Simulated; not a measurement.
**Run report: CH₂N (charge +1), single-point calculation**

CH₂N, charge +1, computed with RKS r2SCAN-D4/def2-TZVPP.

The geometry is a minimum found at another level. The geometry comes from this level: PBE0-D4/def2-TZVP.

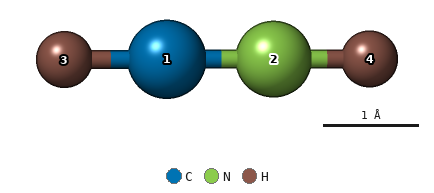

*The structure (ball-and-stick view, seen on its broad side; atoms are numbered from 1 in the order of the input).*

Bond lengths as drawn: C–H 1.08 Å, C–N 1.13 Å and H–N 1.02 Å.

Input
```yaml
crystal:
  periodic: [false, false, false]
  atoms:
    - {symbol: C, position_ang: [0.245389, -0.417082, 0.255590]}
    - {symbol: N, position_ang: [-0.260545, 0.443004, -0.271610]}
    - {symbol: H, position_ang: [0.730963, -1.242490, 0.761577]}
    - {symbol: H, position_ang: [-0.715806, 1.216569, -0.745557]}
basis:
  gaussian: {orbitals: def2-TZVPP}
total_charge: 1
hamiltonian: {xc: r2scan, dispersion: d4}
```

Hardware: 2 threads of Arm Neoverse V2, 108 GiB of memory available, shared host.

Launched with:
```bash
dft run in.yaml --threads 2 --pin off --events-out ev --progress --plain --max-ram 4352MiB
```

Log
```
Functional definition: r2SCAN
  name "r2SCAN"
  cite "Furness, Kaplan, Ning, Perdew & Sun, J. Phys. Chem. Lett. 11, 8208 (2020) doi:10.1021/acs.jpclett.0c02405"
  cite "Furness, Kaplan, Ning, Perdew & Sun, J. Phys. Chem. Lett. 11, 9248 (2020) doi:10.1021/acs.jpclett.0c03077"
  parent r2scan
  parameter k0 = 0.174
  parameter k1 = 0.065
  parameter a1 = 4.9479
  exchange = r2scan_x(k0 = k0, k1 = k1, a1 = a1)
  correlation = r2scan_c
453 factors; their error is unknown
mean field evaluation 1: about -2539.0117 eV, gradient 7.6e1 eV
mean field evaluation 2: about -2515.4194 eV, gradient 1.2e2 eV
mean field evaluation 4: about -2549.2559 eV, gradient 5.8e0 eV
mean field evaluation 8: about -2549.3200 eV, gradient 3.0e-2 eV
mean field -2549.31997546 eV, -93.6857811071 hartree, gradient 8.6e-6 eV, S^2 0.000000; 0 other end points of the search recorded, 0 dependent functions left out
reference -2549.31998198 eV, -93.6857813465 hartree; 7, 7 occupied and 83, 83 virtual orbitals, 453 factors
Total energy: -2549.32415793 eV, -93.6859348101 hartree
```

Summary

```csv
quantity,value
outcome,converged
total energy,−2549.3242 eV
mean-field energy,−2549.3200 eV
dispersion energy,−0.0042 eV
SCF solution under orbital rotations,stable
wall time,0.9 s (CPU time 1.4 s)
peak memory,0.09 GiB
```
